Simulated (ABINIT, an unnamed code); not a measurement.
# MgF2 (Sellaite): one start, several treatments of the self-energy

How much does the gap of MgF2 (Sellaite) depend on the approximation to the self-energy?

Method: PBEsol and many-body steps on it, plane waves, in ABINIT 10.8.3.

### 1. The structure

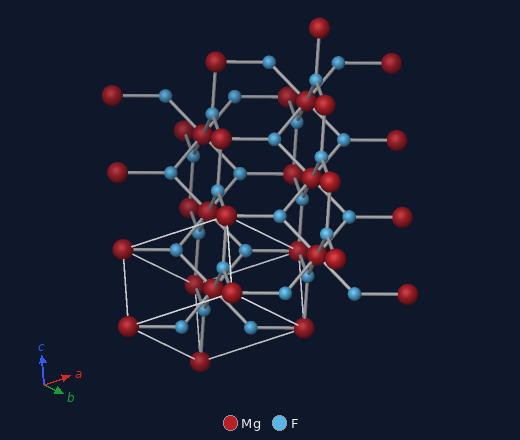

The cell as given, from a free direction (magnesium red, fluorine blue). 2×1×3 cells are drawn. Some periodic images of atoms are drawn too.

The cell and positions come from the Crystallography Open Database and are kept as given unless a step says otherwise.

### 2. Empty states on the mesh, 2×2×4 mesh, 138 bands

This step: ABINIT 10.8.3; DFT, PBEsol, plane waves, norm-conserving pseudopotentials.

The sums over transitions need many empty states on a uniform mesh; this step solves for them.

run.abi reads:

```
acell 3*1.0 Angstrom
rprim 
  4.625000000000 0.000000000000 0.000000000000
  0.000000000000 4.625000000000 0.000000000000
  0.000000000000 0.000000000000 3.052000000000
ntypat 2
znucl 12 9
natom 6
typat 1 1 2 2 2 2
xred 
  0.000000000000 0.000000000000 0.000000000000
  0.500000000000 0.500000000000 0.500000000000
  0.303000000000 0.303000000000 0.000000000000
  0.197000000000 0.803000000000 0.500000000000
  0.697000000000 0.697000000000 0.000000000000
  0.803000000000 0.197000000000 0.500000000000
pp_dirpath "pseudos"
pseudos "Mg.upf, F.upf"
ecut 38
ngkpt 2 2 4
nshiftk 1
shiftk 0 0 0
kptopt 1
chksymbreak 0
irdden 1
istwfk *1
nband 138
prtvol 0
optdriver 6
gwr_task "HDIAGO"
paral_kgb 0
occopt 1
indata_prefix "in"
outdata_prefix "out"
tmpdata_prefix "tmp"
```

The run is started by

```bash
$ OMP_NUM_THREADS=1 mpirun -n 4 abinit run.abi > log
```

The log of the run:

```text
.Version 10.8.3 of ABINIT. v10.8.2 released Aug 2026.

 Symmetries : space group P4_2/m n m (#136); Bravais tP (primitive tetrag.)
[... echo of the input left out ...]
== DATASET  1 ==================================================================
-   mpi_nproc: 4, omp_nthreads: 1 (-1 if OMP is not activated)

--- !DatasetInfo
iteration_state: {dtset: 1, }
dimensions: {natom: 6, nkpt: 9, mband: 138, nsppol: 1, nspinor: 1, nspden: 1, mpw: 4960, }
cutoff_energies: {ecut:  38.0, pawecutdg:  -1.0, }
[...]
Direct band gap semiconductor
 Fundamental gap:     6.970 (eV)
   VBM:    -0.021 (eV) at k: [ 0.0000E+00,  0.0000E+00,  0.0000E+00]
   CBM:     6.950 (eV) at k: [ 0.0000E+00,  0.0000E+00,  0.0000E+00]
 Direct gap:         6.970 (eV) at k: [ 0.0000E+00,  0.0000E+00,  0.0000E+00]

== END DATASET(S) ==============================================================
================================================================================

 -outvars: echo values of variables after computation  --------
           etotal      0.0000000000E+00
            nband         138
             nkpt           9
          spgroup         136
 [... the other variables as echoed above ...]

 Calculation completed.
```

The job ended after 5.8 min (4 MPI ranks of Arm Neoverse N1, shared host; peak memory 5.4 GiB; 23 min of CPU time).

This step gave:

* gap: 6.970 eV
* k of the valence top: 0, 0, 0
* k of the conduction bottom: 0, 0, 0
* least direct gap: 6.970 eV
* k points computed: 9
* lowest point of the top converged band, above the valence top: 76.0978 eV

On this mesh the gap is 6.970 eV.

The density comes from a self-consistent run that is not shown.

### 3. Screening, 2×2×4 mesh, 67 bands, screening to 114.3 eV

The RPA dielectric matrix is built and inverted for each q.

This step: RPA screening on PBEsol, plane waves, norm-conserving pseudopotentials.

Changes to run.abi since step 2:

```diff
@@ -24,10 +24,11 @@
 chksymbreak 0
-irdden 1
 istwfk *1
-nband 138
-prtvol 0
-optdriver 6
-gwr_task "HDIAGO"
-paral_kgb 0
 occopt 1
+irdwfk 1
+optdriver 3
+nband 67
+ecuteps 4.2
+inclvkb 2
+awtr 1
+symchi 1
 indata_prefix "in"
```

The log of the run:

```text
.Version 10.8.3 of ABINIT. v10.8.2 released Aug 2026.

 Symmetries : space group P4_2/m n m (#136); Bravais tP (primitive tetrag.)
[... echo of the input left out ...]
== DATASET  1 ==================================================================
-   mpi_nproc: 4, omp_nthreads: 1 (-1 if OMP is not activated)

--- !DatasetInfo
iteration_state: {dtset: 1, }
dimensions: {natom: 6, nkpt: 9, mband: 67, nsppol: 1, nspinor: 1, nspden: 1, mpw: 4960, }
cutoff_energies: {ecut:  38.0, pawecutdg:  -1.0, }
electrons: {nelect:   4.80000000E+01, charge:   0.00000000E+00, occopt:   1.00000000E+00, tsmear:   1.00000000E-02, }

 SCREENING: Calculation of the susceptibility and dielectric matrices

 Based on a program developped by R.W. Godby, V. Olevano, G. Onida, and L. Reining.
 Incorporated in ABINIT by V. Olevano, G.-M. Rignanese, and M. Torrent.
.Using double precision arithmetic ; gwpc =  8

[... cell and pseudopotentials left out ...]
--------------------------------------------------------------------------------

 ==== K-mesh for the wavefunctions ====
 Number of points in the irreducible wedge :     9
[... list of points left out ...]
 Together with 16 symmetry operations and time-reversal symmetry
 yields    16 points in the full Brillouin Zone.

 ==== Q-mesh for the screening function ====
 Number of points in the irreducible wedge :     9
[... list of points left out ...]
 Together with 16 symmetry operations and time-reversal symmetry
 yields    16 points in the full Brillouin Zone.

 setmesh: FFT mesh size selected  =    36x   36x   24
          total number of points  =        31104

 vcoul_init : cutoff-mode = AUXILIARY_FUNCTION
 q-points for optical limit:   1
     1)      0.000010    0.000020    0.000030

- screening: taking advantage of time-reversal symmetry
- Maximum band index for partially occupied states nbvw = 24
- Remaining bands to be divided among processors   nbcw = 43
- Number of bands treated by each node ~10

 Number of electrons calculated from density =   48.0000; Expected =   48.0000
 average of density, n =  0.108952
 r_s =    1.2988
 omega_plasma =   31.8401 [eV]

 calculating chi0 at frequencies [eV] :
  1    0.000000E+00    0.000000E+00
  2    0.000000E+00    3.184006E+01

--------------------------------------------------------------------------------
  q-point number  1        q = ( 0.000000, 0.000000, 0.000000) [r.l.u.]
--------------------------------------------------------------------------------
[... chi0 elements left out ...]
 For q-point:  0.000010 0.000020 0.000030
  dielectric constant =   1.9492
  dielectric constant without local fields =   2.0268

  Average fulfillment of the sum rule on Im[epsilon] for q-point    1 :     27.93  [%]
[... wings left out ...]
  q-point number  2        q = ( 0.500000, 0.000000, 0.000000) [r.l.u.]
--------------------------------------------------------------------------------
[... chi0 elements left out ...]
  Average fulfillment of the sum rule on Im[epsilon] for q-point    2 :     35.57  [%]

 [... 7 further q-points ...]
```

Elapsed: 37 s, on 4 MPI ranks; peak memory 1.1 GiB.

This step gave:

- ε∞ with local fields, on this mesh, along the program's q direction: 1.949
- the same without local fields: 2.027
- plasma frequency: 31.84 eV
- plane waves in the screening matrix: 181

Local fields lower ε∞ by 4 %. On a Γ-centred mesh this coarse the value itself is usually too large, while a short band sum pulls it down.

### 4. G0W0, Godby-Needs plasmon pole

The self-energy is evaluated for the states that the input lists, and the levels follow from it, in one-shot runs by the linearised quasiparticle equation.

This step: G0W0 on PBEsol, plane waves, norm-conserving pseudopotentials.

Changes to run.abi since step 3:

```diff
@@ -27,8 +27,15 @@
 irdwfk 1
-optdriver 3
+optdriver 4
 nband 67
+gwcalctyp 0
+ecutsigx 38
+symsigma 1
+nkptgw 1
+kptgw 
+  0.0000000000 0.0000000000 0.0000000000
+bdgw 
+  22 27
 ecuteps 4.2
-inclvkb 2
-awtr 1
-symchi 1
+irdscr 1
+ppmodel 1
 indata_prefix "in"
```

The log of the run:

```text
.Version 10.8.3 of ABINIT. v10.8.2 released Aug 2026.

 Symmetries : space group P4_2/m n m (#136); Bravais tP (primitive tetrag.)
[... echo of the input left out ...]
== DATASET  1 ==================================================================
-   mpi_nproc: 4, omp_nthreads: 1 (-1 if OMP is not activated)

--- !DatasetInfo
iteration_state: {dtset: 1, }
dimensions: {natom: 6, nkpt: 9, mband: 67, nsppol: 1, nspinor: 1, nspden: 1, mpw: 4960, }
cutoff_energies: {ecut:  38.0, pawecutdg:  -1.0, }
electrons: {nelect:   4.80000000E+01, charge:   0.00000000E+00, occopt:   1.00000000E+00, tsmear:   1.00000000E-02, }

 SIGMA: Calculation of the GW corrections

 Based on a program developped by R.W. Godby, V. Olevano, G. Onida, and L. Reining.
 Incorporated in ABINIT by V. Olevano, G.-M. Rignanese, and M. Torrent.
.Using double precision arithmetic ; gwpc =  8

[... cell and pseudopotentials left out ...]
--------------------------------------------------------------------------------

 ==== K-mesh for the wavefunctions ====
 Number of points in the irreducible wedge :     9
[... list of points left out ...]
 Together with 16 symmetry operations and time-reversal symmetry
 yields    16 points in the full Brillouin Zone.

 ==== Q-mesh for screening function ====
 Number of points in the irreducible wedge :     9
[... list of points left out ...]
 Together with 16 symmetry operations and time-reversal symmetry
 yields    16 points in the full Brillouin Zone.

 vcoul_init : cutoff-mode = AUXILIARY_FUNCTION
 q-points for optical limit:   1
     1)      0.000010    0.000020    0.000030
 setmesh: FFT mesh size selected  =    50x   50x   36
          total number of points  =        90000

 Number of electrons calculated from density =   48.0000; Expected =   48.0000
 average of density, n =  0.108952
 r_s =    1.2988
 omega_plasma =   31.8401 [eV]

 === KS Band Gaps ===
  >>>> For spin  1
   Minimum direct gap =   6.9702 [eV], located at k-point      :   0.0000  0.0000  0.0000
   Fundamental gap    =   6.9702 [eV], Top of valence bands at :   0.0000  0.0000  0.0000
                                       Bottom of conduction at :   0.0000  0.0000  0.0000
 SIGMA fundamental parameters:
 PLASMON POLE MODEL  1
 number of plane-waves for SigmaX                 4905
 number of plane-waves for SigmaC and W            181
 number of plane-waves for wavefunctions          4905
 number of bands                                    67
 number of independent spin polarizations            1
 number of spinorial components                      1
 number of k-points in IBZ                           9
 number of q-points in IBZ                           9
 number of symmetry operations                      16
 number of k-points in BZ                           16
 number of q-points in BZ                           16
 number of frequencies for dSigma/dE                 9
 frequency step for dSigma/dE [eV]                0.25
 number of omega for Sigma on real axis              0
 max omega for Sigma on real axis  [eV]           0.00
 zcut for avoiding poles [eV]                     0.10

 EPSILON^-1 parameters (SCR file):
 dimension of the eps^-1 matrix on file            181
 dimension of the eps^-1 matrix used               181
 number of plane-waves for wavefunctions          4905
 number of bands                                    67
 number of q-points in IBZ                           9
 number of frequencies                               2
 number of real frequencies                          1
 number of imag frequencies                          1

 matrix elements of self-energy operator (all in [eV])

 Perturbative Calculation

--- !SelfEnergy_ee
iteration_state: {dtset: 1, }
kpoint     : [   0.000,    0.000,    0.000, ]
spin       : 1
KS_gap     :    6.970
QP_gap     :   11.370
Delta_QP_KS:    4.400
data: !SigmaeeData |
     Band     E0 <VxcDFT>   SigX SigC(E0)      Z dSigC/dE  Sig(E)    E-E0       E
       22  -0.351 -22.895 -30.677   4.927   0.834  -0.199 -25.275  -2.380  -2.731
       23  -0.351 -22.895 -30.677   4.927   0.834  -0.199 -25.275  -2.380  -2.731
       24  -0.021 -22.939 -30.833   5.026   0.833  -0.201 -25.326  -2.387  -2.408
       25   6.950 -11.307  -6.574  -2.497   0.900  -0.111  -9.294   2.013   8.962
       26  12.066 -10.490  -5.054  -2.735   0.899  -0.112  -8.062   2.428  14.494
       27  12.066 -10.490  -5.054  -2.735   0.899  -0.112  -8.062   2.428  14.494

== END DATASET(S) ==============================================================
================================================================================

 -outvars: echo values of variables after computation  --------
           etotal      0.0000000000E+00
            nband          67
             nkpt           9
          spgroup         136
 [... the other variables as echoed above ...]

 Calculation completed.
```

Elapsed: 6.7 s, on 4 MPI ranks; peak memory 0.81 GiB.

Numbers from this step:

```
G0W0 gap on the points computed              : 11.37 eV
starting gap on the mesh                     : 6.970 eV
k of the valence top                         : 0, 0, 0
k of the conduction bottom                   : 0, 0, 0
Z at the valence top                         : 0.833
Z at the conduction bottom                   : 0.9
least direct G0W0 gap on the computed points : 11.37 eV
```

The gap on the mesh goes from 6.97 eV to 11.37 eV, a correction of +4.40 eV.

### 5. G0W0, Engel-Farid plasmon pole

Changes to run.abi since step 4:

```diff
@@ -39,3 +39,3 @@
 irdscr 1
-ppmodel 1
+ppmodel 4
 indata_prefix "in"
```

The log of the run:

```text
.Version 10.8.3 of ABINIT. v10.8.2 released Aug 2026.

 Symmetries : space group P4_2/m n m (#136); Bravais tP (primitive tetrag.)
[... echo of the input left out ...]
== DATASET  1 ==================================================================
-   mpi_nproc: 4, omp_nthreads: 1 (-1 if OMP is not activated)

--- !DatasetInfo
iteration_state: {dtset: 1, }
dimensions: {natom: 6, nkpt: 9, mband: 67, nsppol: 1, nspinor: 1, nspden: 1, mpw: 4960, }
cutoff_energies: {ecut:  38.0, pawecutdg:  -1.0, }
electrons: {nelect:   4.80000000E+01, charge:   0.00000000E+00, occopt:   1.00000000E+00, tsmear:   1.00000000E-02, }

 SIGMA: Calculation of the GW corrections

 Based on a program developped by R.W. Godby, V. Olevano, G. Onida, and L. Reining.
 Incorporated in ABINIT by V. Olevano, G.-M. Rignanese, and M. Torrent.
.Using double precision arithmetic ; gwpc =  8

[... cell and pseudopotentials left out ...]
--------------------------------------------------------------------------------

 ==== K-mesh for the wavefunctions ====
 Number of points in the irreducible wedge :     9
[... list of points left out ...]
 Together with 16 symmetry operations and time-reversal symmetry
 yields    16 points in the full Brillouin Zone.

 ==== Q-mesh for screening function ====
 Number of points in the irreducible wedge :     9
[... list of points left out ...]
 Together with 16 symmetry operations and time-reversal symmetry
 yields    16 points in the full Brillouin Zone.

 vcoul_init : cutoff-mode = AUXILIARY_FUNCTION
 q-points for optical limit:   1
     1)      0.000010    0.000020    0.000030
 setmesh: FFT mesh size selected  =    50x   50x   36
          total number of points  =        90000

 Number of electrons calculated from density =   48.0000; Expected =   48.0000
[...]
number of k-points in BZ                           16
 number of q-points in BZ                           16
 number of frequencies for dSigma/dE                 9
 frequency step for dSigma/dE [eV]                0.25
 number of omega for Sigma on real axis              0
 max omega for Sigma on real axis  [eV]           0.00
 zcut for avoiding poles [eV]                     0.10

 EPSILON^-1 parameters (SCR file):
 dimension of the eps^-1 matrix on file            181
 dimension of the eps^-1 matrix used               181
 number of plane-waves for wavefunctions          4905
 number of bands                                    67
 number of q-points in IBZ                           9
 number of frequencies                               2
 number of real frequencies                          1
 number of imag frequencies                          1

 matrix elements of self-energy operator (all in [eV])

 Perturbative Calculation

--- !SelfEnergy_ee
iteration_state: {dtset: 1, }
kpoint     : [   0.000,    0.000,    0.000, ]
spin       : 1
KS_gap     :    6.970
QP_gap     :   11.373
Delta_QP_KS:    4.402
data: !SigmaeeData |
     Band     E0 <VxcDFT>   SigX SigC(E0)      Z dSigC/dE  Sig(E)    E-E0       E
       22  -0.351 -22.895 -30.677   4.941   0.856  -0.169 -25.326  -2.430  -2.781
       23  -0.351 -22.895 -30.677   4.941   0.856  -0.169 -25.326  -2.430  -2.781
       24  -0.021 -22.939 -30.833   5.043   0.854  -0.171 -25.375  -2.436  -2.456
       25   6.950 -11.307  -6.574  -2.583   0.915  -0.093  -9.340   1.967   8.916
       26  12.066 -10.490  -5.054  -2.786   0.915  -0.092  -8.064   2.426  14.492
       27  12.066 -10.490  -5.054  -2.786   0.915  -0.092  -8.064   2.426  14.492

== END DATASET(S) ==============================================================
================================================================================

 -outvars: echo values of variables after computation  --------
           etotal      0.0000000000E+00
            nband          67
             nkpt           9
          spgroup         136
 [... the other variables as echoed above ...]

 Calculation completed.
```

The job ended after 5.4 s (4 MPI ranks; peak memory 0.69 GiB; 21 s of CPU time).

Numbers from this step:

- G0W0 gap on the points computed: 11.37 eV
- starting gap on the mesh: 6.970 eV
- k of the valence top: 0, 0, 0
- k of the conduction bottom: 0, 0, 0
- Z at the valence top: 0.854
- Z at the conduction bottom: 0.915
- least direct G0W0 gap on the computed points: 11.37 eV

Against G0W0 in ABINIT (2×2×4 mesh, 67 bands, screening to 114.3 eV, Godby-Needs plasmon pole), the gap moves by +0.002 eV.

### 6. G0W0, Hybertsen-Louie plasmon pole

Changes to run.abi since step 5:

```diff
@@ -39,3 +39,3 @@
 irdscr 1
-ppmodel 4
+ppmodel 2
 indata_prefix "in"
```

The log of the run:

```text
.Version 10.8.3 of ABINIT. v10.8.2 released Aug 2026.

 Symmetries : space group P4_2/m n m (#136); Bravais tP (primitive tetrag.)
[... echo of the input left out ...]
== DATASET  1 ==================================================================
-   mpi_nproc: 4, omp_nthreads: 1 (-1 if OMP is not activated)

--- !DatasetInfo
iteration_state: {dtset: 1, }
dimensions: {natom: 6, nkpt: 9, mband: 67, nsppol: 1, nspinor: 1, nspden: 1, mpw: 4960, }
cutoff_energies: {ecut:  38.0, pawecutdg:  -1.0, }
[...]
25   6.950 -11.307  -6.574  -2.756   0.938  -0.067  -9.454   1.853   8.803
       26  12.066 -10.490  -5.054  -2.874   0.938  -0.066  -8.087   2.403  14.469
       27  12.066 -10.490  -5.054  -2.874   0.938  -0.066  -8.087   2.403  14.469

== END DATASET(S) ==============================================================
================================================================================

 -outvars: echo values of variables after computation  --------
           etotal      0.0000000000E+00
            nband          67
             nkpt           9
          spgroup         136
 [... the other variables as echoed above ...]

 Calculation completed.
```

The job ended after 6.6 s (4 MPI ranks; peak memory 0.8 GiB).

This step gave:

| Property | Result |
| --- | --- |
| G0W0 gap on the points computed | 11.94 eV |
| starting gap on the mesh | 6.970 eV |
| k of the valence top | 0, 0, 0 |
| k of the conduction bottom | 0, 0, 0 |
| least direct G0W0 gap on the computed points | 11.94 eV |

Against G0W0 in ABINIT (2×2×4 mesh, 67 bands, screening to 114.3 eV, Godby-Needs plasmon pole), the gap moves by +0.566 eV.

### 7. One-shot COHSEX

This step: one-shot COHSEX on PBEsol, plane waves, norm-conserving pseudopotentials.

Changes to run.abi since step 6:

```diff
@@ -29,3 +29,3 @@
 nband 67
-gwcalctyp 0
+gwcalctyp 7
 ecutsigx 38
@@ -39,3 +39,2 @@
 irdscr 1
-ppmodel 2
 indata_prefix "in"
```

The log of the run:

```text
.Version 10.8.3 of ABINIT. v10.8.2 released Aug 2026.

 Symmetries : space group P4_2/m n m (#136); Bravais tP (primitive tetrag.)
[... echo of the input left out ...]
== DATASET  1 ==================================================================
-   mpi_nproc: 4, omp_nthreads: 1 (-1 if OMP is not activated)

--- !DatasetInfo
iteration_state: {dtset: 1, }
dimensions: {natom: 6, nkpt: 9, mband: 67, nsppol: 1, nspinor: 1, nspden: 1, mpw: 4960, }
cutoff_energies: {ecut:  38.0, pawecutdg:  -1.0, }
[...]
25   6.950 -11.307  -6.574  -3.279   1.000   0.000  -9.854   1.453   8.403
       26  12.066 -10.490  -5.054  -3.586   1.000   0.000  -8.640   1.851  13.917
       27  12.066 -10.490  -5.054  -3.586   1.000   0.000  -8.640   1.851  13.917

== END DATASET(S) ==============================================================
================================================================================

 -outvars: echo values of variables after computation  --------
           etotal      0.0000000000E+00
            nband          67
             nkpt           9
          spgroup         136
 [... the other variables as echoed above ...]

 Calculation completed.
```

The job ended after 4.1 s (4 MPI ranks; peak memory 0.75 GiB; 16 s of CPU time).

This step gave:

| Item | Value |
| --- | --- |
| quasiparticle gap on the points computed | 12.75 eV |
| starting gap on the mesh | 6.970 eV |
| k of the valence top | 0, 0, 0 |
| k of the conduction bottom | 0, 0, 0 |
| least direct quasiparticle gap on the computed points | 12.75 eV |

Against G0W0 in ABINIT (2×2×4 mesh, 67 bands, screening to 114.3 eV, Godby-Needs plasmon pole), the gap moves by +1.384 eV.

[end of part 1 of 2]

[Paths, hosts, dates, memory and timing lines, banners, echoed tables and standing remarks are left out of the program output.]

[Logs are printed without paths, hosts, clocks, repeated set-up lines and the standing remarks that a program may print on its own settings, such as how far it seeks lower states.]

[Runs of the session that timed out or met a known fault of the program may be left out.]

[Hosts, paths, dates, database ids (printed as entryN), source tags and the programs' standing remarks are cut or masked in the printed files.]

[G0W0 gaps are taken among the corrected bands and points alone; a level outside them can change the order at an edge.]

[Where the unnamed code stands beside ABINIT at settings called matched, ABINIT's density can come from a denser mesh and the files from another edition; pairs whose starting gaps differed by over 0.03 eV were left out, so agreement reads better than it is.]
